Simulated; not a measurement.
## CrTe2 (P-3m1): how robust is the cRPA U?

Aim: hold the target of a cRPA run on CrTe2 (P-3m1) and move one thing at a time.

Method: constrained RPA on LDA, plane waves, PAW.

## Step 1: Set-up

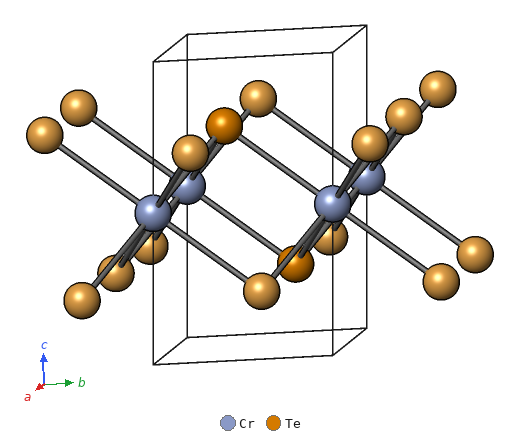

The starting structure, seen slightly off an axis (chromium light blue, tellurium orange). Some periodic images of atoms are drawn too.

The cell and positions are those that the Materials Project relaxed with its own functionals (PBE, PBE+U or r2SCAN), kept fixed. Spin-orbit coupling is left out unless a step names it. The default PAW set here is soft_2. Its files were made with PBE.

## Step 2: Base: Cr t2g + anion p, bands v7 to c2, 6×6×4 mesh, medium accuracy

Constrained RPA screens the interaction with every transition except those inside the target bands, which a later many-body model would treat itself.

Input file input.yaml:

```yaml
crystal:
  lattice:
    - [2.73173704, -2.73173707, -1.0e-08]
    - [-2.73173704, 1.0e-08, 2.73173707]
    - [-3.57931375, -3.5793137, -3.5793137]
  atoms:
    - { symbol: Cr, position: [0.0, 0.0, 0.5] }
    - { symbol: Te, position: [0.33333333, 0.66666667, 0.25212453] }
    - { symbol: Te, position: [0.66666667, 0.33333333, 0.74787547] }
kpoints:
  mp_grid: { grid: [12, 12, 4] }
hamiltonian:
  xc: lda
scf:
  occupations: { method: gaussian, width: 0.08 }
  n_extra_bands: 19
  max_iter: 150
output:
  crpa:
    kmesh: [6, 6, 4]
    target_bands: [v7, c2]
    projections:
      - { species: Cr, l: d, shell: 3, orbitals: [dxz, dyz, dxy] }
      - { species: Te, l: p, shell: 5 }
  local_orbitals:
    kmesh: [6, 6, 4]
    orbitals:
      - { species: Cr, l: d, shell: 3, orbitals: [dxz, dyz, dxy] }
      - { species: Te, l: p, shell: 5 }
    window: { bands: [v7, c2] }
    seedname: lo
```

Command:

```
> dft run input.yaml --threads 4 --pin off --max-ram 9216MiB --backend cpu --events-out ev --progress --plain --runs-dir out
```

Numbers of over 12 decimals in the logs are rounded to 6 here.

Log:

```text
scf.n_extra_bands = 19 over 23 filled bands (N_el = 46.0): the run solves 42 bands
Engine: dft, aarch64-unknown-linux-gnu
Pseudopotentials: kind: paw
Pseudopotential: Cr, paw, valence charge 14, recommended cutoff 420 eV (normal), Cr.paw
Pseudopotential: Te, paw, valence charge 16, recommended cutoff 420 eV (normal), Te.paw
Functional definition: SPW92
  exchange = slater_x
  correlation = pw_c
Crystal: 3 atoms, lattice volume = 80.131 Å³
Basis set: ecut = 420 eV, 1557 PW (Γ)
Bands: 42, of which v1, the nominal top of the filled ones, is band 23 counted from 1 (22 counted from 0)
Symmetry: 12 space group operations
Space group: P-3m1 (ITA 164), of the structure as read, at distance tolerance 4.3e-5 Å
k-points: 69 of 576
Non-local potential: Cr, projectors of the file, l = 0: 3, l = 1: 2, l = 2: 3, l = 3: 1
Non-local potential: Te, projectors of the file, l = 0: 2, l = 1: 2, l = 2: 2, l = 3: 2
PAW form: soft (Blöchl's): semilocal exchange-correlation on the pseudo side does not see the compensation charge
PAW frozen core: Cr, regenerated for the run's functional, and the local potential with it (the file was generated under x = pbe(κ = 0.804, μ = 0.219515), c = pbe(β = 0.066725))
PAW frozen core: Te, regenerated for the run's functional, and the local potential with it (the file was generated under x = pbe(κ = 0.804, μ = 0.219515), c = pbe(β = 0.066725))
PAW one-centre angular grid: Cr, 590 points (default); XC on 64 Gauss nodes
PAW one-centre angular grid: Te, 590 points (default); XC on 64 Gauss nodes
Initial density: superposition of atomic densities (neutral atoms: chi_scale 0, normalization atom), corrected by the library's trained network
Initial wavefunctions: pseudopotential atomic-orbital guess
Functional: x = slater, c = lda
SCF iter   1: F=—  HF=-16976.837874 eV  |F-HF|=—  |Δ(HF+E_count)|=         —  Δρ=6.34e-3  dr2=1.29e-2  ethr=1.77e-3  ⟨swp⟩=6.0  Hψ=13124  notcnv=0  defer=506
preconditioner: auto → LDOS  [metal: Δε(μ)=0.005 eV  Ē_g=13.087 eV  σ=0.080 eV  W_gap=0.03  n_scr=22 (ndim 8)  ℏωp=17.6 eV  f_vac=0.023  D(μ)=5.13/eV (n_scr^D=42)  β→1.0]
SCF iter   2: F=—  HF=-16976.844835 eV  |F-HF|=—  |Δ(HF+E_count)|=   6.96e-3  Δρ=1.12e-2  dr2=3.82e-2  ethr=2.80e-5  ⟨swp⟩=2.0  Hψ=5466  notcnv=0  defer=620
SCF iter   3: F=—  HF=-16976.838472 eV  |F-HF|=—  |Δ(HF+E_count)|=   6.36e-3  Δρ=7.05e-3  dr2=1.55e-2  ethr=2.80e-5  ⟨swp⟩=2.0  Hψ=3688  notcnv=0  defer=620
SCF iter   4: F=—  HF=-16976.834591 eV  |F-HF|=—  |Δ(HF+E_count)|=   3.88e-3  Δρ=2.24e-3  dr2=1.53e-3  ethr=2.80e-5  ⟨swp⟩=1.0  Hψ=2075  notcnv=0  defer=620
SCF iter   5: F=—  HF=-16976.834165 eV  |F-HF|=—  |Δ(HF+E_count)|=   4.26e-4  Δρ=4.04e-4  dr2=5.39e-5  ethr=3.33e-6  ⟨swp⟩=1.0  Hψ=2075  notcnv=0  defer=620
[...]
cRPA screening: q 144/144 (q-point 87)
SCF converged after 8 iterations
Free energy (F): -16976.834151 eV
Harris-Foulkes:  -16976.834151 eV  (|F-HF|=7.31e-9)
Internal energy: -16976.816851 eV  (E = F + TS)
E sigma→0 (E₀):  -16976.825501 eV
Entropy (-TS):   -0.017299 eV (-5.766 meV/atom)
Fermi energy:    9.588506 eV
--- Per-component energies (eV) ---
  E_band       = -763.815489
  E_kinetic    = 703.056587
  E_local      = -4519.442970  (includes V_loc(G=0)·N_el)
  E_nonlocal   = -524.499360
  E_hartree    = 2484.147156
  E_xc         = -383.740315
  E_vxc        = -384.176564  (∫ρ·V_xc dr)
  E_paw        = -10162.149208  (= ΣΔE_a)
  E_vpaw       = -1007.043623  (= ΣTr[D̂ρ^β])
  E_aug_tail   = -0.000096  (compensation charges beyond the density's cutoff)
  E_ewald      = -4575.911092
  E_core_change = 1.722447  (= ΣΔE_core)
  E_smearing   = -0.017299  (= −TS)
  E_closure    = -0.000000  (closes the sum)
  Σ components = -16976.834151   (vs F -16976.834151, Δ=0.00e0)
--- Band table (eV; the first three rows and the last of 69) ---
  k-point 0: bands = [... 19 lower, 9.2013, 9.2013, 9.5316, 10.3446, 10.3446, 10.6456, 12.0490, 12.0490, ... 15 higher]
  k-point 1: bands = [... 19 lower, 8.9034, 9.1964, 9.1964, 10.1423, 10.1949, 10.1949, 12.2435, 12.2435, ... 15 higher]
  k-point 2: bands = [... 19 lower, 7.5019, 9.1920, 9.1920, 10.0117, 10.0623, 10.0623, 12.4266, 12.4266, ... 15 higher]
  k-point 68: bands = [... 19 lower, 6.5515, 7.9327, 7.9327, 9.5004, 9.7187, 9.7187, 11.8507, 11.8507, ... 15 higher]
--- cRPA (band scheme, projected local orbitals): target bands 17..25 (1-based), 9 Wannier function(s), 6×6×4 mesh, 50 bands' worth read of 55 solved, ecut_chi 136.0 eV, v(q+G=0) probe_charge, pair densities all_electron ---
  bands read: the sum over 50 bands ends inside a degenerate multiplet in 6 slots, whose members it reads at an even weight; the widest, k=0: bands 50 to 51 (counted from 1) at 1/2 each
  χ-basis size per q: N_G = 280..300
  window electrons = 14.0000, filled by tetrahedron_uncorrected; constrained ε̄⁻¹(q = 0, 0) head = 0.129233; min gauge Gram eig = 0.3081
  Kanamori averages over each shell's own Wannier functions (sites counted from 0, functions from 1):
  Each shell's averages of U are screened by what lies outside the whole window alone: parameters of one model of all the shells.
    Site 0, 3D, 3 of 5 d orbitals (Wannier functions 1, 2, 3; wannier90's mr 2, 3, 5):
      screened: U = 2.7783 eV, U' = 1.8179 eV, J = 0.4742 eV
      screened, to within: U = 1.1e-2 eV, U' = 1.1e-2 eV, J = 1.1e-3 eV
      bare: V = 17.7439 eV, V' = 16.4620 eV, J = 0.6327 eV
    Site 1, 5P, 3 of 3 p orbitals (Wannier functions 4, 5, 6; wannier90's mr 1, 2, 3):
      screened: U = 2.2529 eV, U' = 1.5189 eV, J = 0.2273 eV
      screened, to within: U = 3.7e-3 eV, U' = 3.7e-3 eV, J = 6.2e-4 eV
      bare: V = 9.2543 eV, V' = 7.6182 eV, J = 0.4004 eV
    Site 2, 5P, 3 of 3 p orbitals (Wannier functions 7, 8, 9; wannier90's mr 1, 2, 3):
      screened: U = 2.2529 eV, U' = 1.5189 eV, J = 0.2273 eV
      screened, to within: U = 3.7e-3 eV, U' = 3.7e-3 eV, J = 6.2e-4 eV
      bare: V = 9.2543 eV, V' = 7.6182 eV, J = 0.4004 eV
  Hermiticity witness max|P − P†| over intra, direct and exchange elements: 8.88e-15 eV (screened), 3.02e-17 eV (bare)
  Reality witness max|Im| over intra, direct and exchange elements: 4.57e-10 eV (screened), 4.99e-11 eV (bare)
```

Elapsed: 24 min, on 4 threads of Arm Neoverse V2, shared host; peak memory 0.82 GiB; 1.6 h of CPU time.

Numbers from this step:

```
U                                                 : 2.778 eV
U prime (inter-orbital)                           : 1.818 eV
J                                                 : 0.4742 eV
bare V                                            : 17.74 eV
bare J                                            : 0.6327 eV
stated bound on U                                 : 0.01011 eV
U over bare V                                     : 0.1566
electrons in the window                           : 14.00
head of the constrained inverse dielectric matrix : 0.1292
least eigenvalue of the projection's overlap      : 0.3081
target functions                                  : 9
bands in the sums                                 : 50
r.m.s. miss of the model bands                    : 0.01708 eV
width of the target bands                         : 6.167 eV
weight of the projected orbitals in the window    : 0.9535
```

On the Cr t2g shell, screening brings the on-site interaction from 17.7 eV down to U = 2.78 eV.

## Step 3: Changed: 6×6×2 mesh

input.yaml, the sections that differ from step 2:

```yaml
output:
  crpa:
    kmesh: [6, 6, 2]
    target_bands: [v7, c2]
    projections:
      - { species: Cr, l: d, shell: 3, orbitals: [dxz, dyz, dxy] }
      - { species: Te, l: p, shell: 5 }
# crystal, kpoints, hamiltonian, scf: as in step 2
```

Log:

```text
[...]
Crystal: 3 atoms, lattice volume = 80.131 Å³
Basis set: ecut = 420 eV, 1557 PW (Γ)
Bands: 42, of which v1, the nominal top of the filled ones, is band 23 counted from 1 (22 counted from 0)
[... 1 set-up line as in the run before ...]
[...]
k-points: 69 of 576
[...]
SCF iter   1: F=—  HF=-16976.837874 eV  |F-HF|=—  |Δ(HF+E_count)|=         —  Δρ=6.34e-3  dr2=1.29e-2  ethr=1.77e-3  ⟨swp⟩=6.0  Hψ=13124  notcnv=0  defer=506
[...]
SCF iter   8: F=-16976.834151 eV  HF=-16976.834151 eV  |F-HF|=7.31e-9  |Δ(HF+E_count)|=   1.13e-8  Δρ=4.19e-6  dr2=1.02e-8  ethr=2.17e-10  ⟨swp⟩=2.0  Hψ=4689  notcnv=0
SCF 1 converged in 8 iterations: F = -16976.834151 eV  dr2 = 1.02e-8
[...]
NSCF: frozen V_eff on 14 k-points
[...]
cRPA screening: q 1/72
cRPA screening: q 2/72
cRPA screening: q 3/72
cRPA screening: q 7/72 (q-point 4)
cRPA screening: q 11/72 (q-point 5)
[...]
k-point 2: bands = [... 19 lower, 7.5019, 9.1920, 9.1920, 10.0117, 10.0623, 10.0623, 12.4266, 12.4266, ... 15 higher]
  k-point 68: bands = [... 19 lower, 6.5515, 7.9327, 7.9327, 9.5004, 9.7187, 9.7187, 11.8507, 11.8507, ... 15 higher]
[...]
χ-basis size per q: N_G = 280..300
[...]
Site 0, 3D, 3 of 5 d orbitals (Wannier functions 1, 2, 3; wannier90's mr 2, 3, 5):
      screened: U = 2.7789 eV, U' = 1.8212 eV, J = 0.4728 eV
      screened, to within: U = 9.9e-3 eV, U' = 9.9e-3 eV, J = 1.1e-3 eV
      bare: V = 17.7261 eV, V' = 16.4461 eV, J = 0.6318 eV
    Site 1, 5P, 3 of 3 p orbitals (Wannier functions 4, 5, 6; wannier90's mr 1, 2, 3):
      screened: U = 2.2648 eV, U' = 1.5292 eV, J = 0.2275 eV
      screened, to within: U = 3.7e-3 eV, U' = 3.7e-3 eV, J = 6.2e-4 eV
      bare: V = 9.2774 eV, V' = 7.6374 eV, J = 0.4002 eV
    Site 2, 5P, 3 of 3 p orbitals (Wannier functions 7, 8, 9; wannier90's mr 1, 2, 3):
      screened: U = 2.2648 eV, U' = 1.5292 eV, J = 0.2275 eV
      screened, to within: U = 3.7e-3 eV, U' = 3.7e-3 eV, J = 6.2e-4 eV
      bare: V = 9.2774 eV, V' = 7.6374 eV, J = 0.4002 eV
[...]
[key lines of the parts left out:]
SCF converged after 8 iterations
Free energy (F): -16976.834151 eV
Fermi energy:    9.588506 eV
```

It took 6.3 min on 4 threads; peak memory 0.71 GiB; 24 min of CPU time.

Numbers from this step:

* U: 2.779 eV
* U prime (inter-orbital): 1.821 eV
* J: 0.4728 eV
* bare V: 17.73 eV
* bare J: 0.6318 eV
* stated bound on U: 0.009872 eV
* U over bare V: 0.1568
* electrons in the window: 14.00
* head of the constrained inverse dielectric matrix: 0.1308
* least eigenvalue of the projection's overlap: 0.3081
* target functions: 9
* bands in the sums: 50
* width of the target bands: 6.167 eV
* weight of the projected orbitals in the window: 0.9535

On the Cr t2g shell, screening brings the on-site interaction from 17.7 eV down to U = 2.78 eV.

## Step 4: Changed: 3×3×2 mesh

Changes to input.yaml since step 3:

```diff
@@ -19,3 +19,3 @@
   crpa:
-    kmesh: [6, 6, 2]
+    kmesh: [3, 3, 2]
     target_bands: [v7, c2]
```

Log:

```text
[...]
Crystal: 3 atoms, lattice volume = 80.131 Å³
Basis set: ecut = 420 eV, 1557 PW (Γ)
Bands: 42, of which v1, the nominal top of the filled ones, is band 23 counted from 1 (22 counted from 0)
[... 1 set-up line as in the run before ...]
[...]
k-points: 69 of 576
[...]
screened: U = 2.3611 eV, U' = 1.6253 eV, J = 0.2274 eV
      screened, to within: U = 4.2e-3 eV, U' = 4.2e-3 eV, J = 6.0e-4 eV
      bare: V = 9.4091 eV, V' = 7.7692 eV, J = 0.3998 eV
    Site 2, 5P, 3 of 3 p orbitals (Wannier functions 7, 8, 9; wannier90's mr 1, 2, 3):
      screened: U = 2.3611 eV, U' = 1.6253 eV, J = 0.2274 eV
      screened, to within: U = 4.2e-3 eV, U' = 4.2e-3 eV, J = 6.0e-4 eV
      bare: V = 9.4091 eV, V' = 7.7692 eV, J = 0.3998 eV
[...]
[key lines of the parts left out:]
SCF converged after 8 iterations
Free energy (F): -16976.834151 eV
Fermi energy:    9.588506 eV
```

It took 35 s on 4 threads; peak memory 0.6 GiB.

This step gave:

```
U                                                 : 2.879 eV
U prime (inter-orbital)                           : 1.926 eV
J                                                 : 0.4716 eV
bare V                                            : 17.69 eV
bare J                                            : 0.6272 eV
stated bound on U                                 : 0.01104 eV
U over bare V                                     : 0.1628
electrons in the window                           : 14.00
head of the constrained inverse dielectric matrix : 0.1486
least eigenvalue of the projection's overlap      : 0.3081
target functions                                  : 9
bands in the sums                                 : 50
width of the target bands                         : 6.167 eV
weight of the projected orbitals in the window    : 0.9535
```

On the Cr t2g shell, screening brings the on-site interaction from 17.7 eV down to U = 2.88 eV.

## Step 5: Changed: more bands than orbitals

Changes to input.yaml since step 4:

```diff
@@ -19,4 +19,4 @@
   crpa:
-    kmesh: [3, 3, 2]
-    target_bands: [v7, c2]
+    kmesh: [6, 6, 4]
+    target_bands: [v7, c3]
     projections:
```

Log:

```text
Error: invalid value for `output.crpa.projections`: 9 orbital(s) selected but the target window spans 10 band(s); name one orbital per band of it
```

It took 0.1 s on 4 threads; peak memory 0.088 GiB.

The program refused the input before any cycle.

The program's message: “Error: invalid value for `output.crpa.projections`: 9 orbital(s) selected but the target window spans 10 band(s); name one orbital per band of it”

The fault put into this input: more bands than orbitals.

## Step 6: Side by side

Times are wall times on 4 threads of Arm Neoverse V2, shared host, good to a factor of about two.

```
          run  bare V (eV)  U (eV)  J (eV)  bound on U (eV)  width (eV)     time
target window        17.74   2.778   0.474           0.0101        6.17   24 min
   6×6×2 mesh        17.73   2.779   0.473           0.0099        6.17  6.3 min
   3×3×2 mesh        17.69   2.879   0.472           0.0110        6.17     35 s
```

## Step 7: What came out

| Item | Value |
| --- | --- |
| target window | U 2.78 eV, J 0.47 eV |
| 6×6×2 mesh | U 2.78 eV, J 0.47 eV |
| 3×3×2 mesh | U 2.88 eV, J 0.47 eV |

**Reading.** 6×6×2 mesh moves U by +0.001 eV (within the solver's bounds, for the mean over orbitals) at 0.26 times the time. 3×3×2 mesh moves U by +0.10 eV at 0.025 times the time. The printed bound covers the solver alone, not the mesh, and no denser mesh than the base was run. The parent state is non-magnetic and the interaction static (zero frequency); U depends on the window and the orbitals, so it belongs to this model alone. A window that holds the anion p bands defines a model with explicit ligands; its U belongs to that model and is not the U of DFT+U.

[Paths, hosts, dates, memory and timing lines, banners, echoed tables and standing remarks are left out of the program output.]

[Logs are printed without paths, hosts, clocks, repeated set-up lines and the standing remarks that a program may print on its own settings, such as how far it seeks lower states.]

[Runs of the session that timed out or met a known fault of the program may be left out.]

[Hosts, paths, dates, database ids (printed as entryN), source tags and the programs' standing remarks are cut or masked in the printed files.]
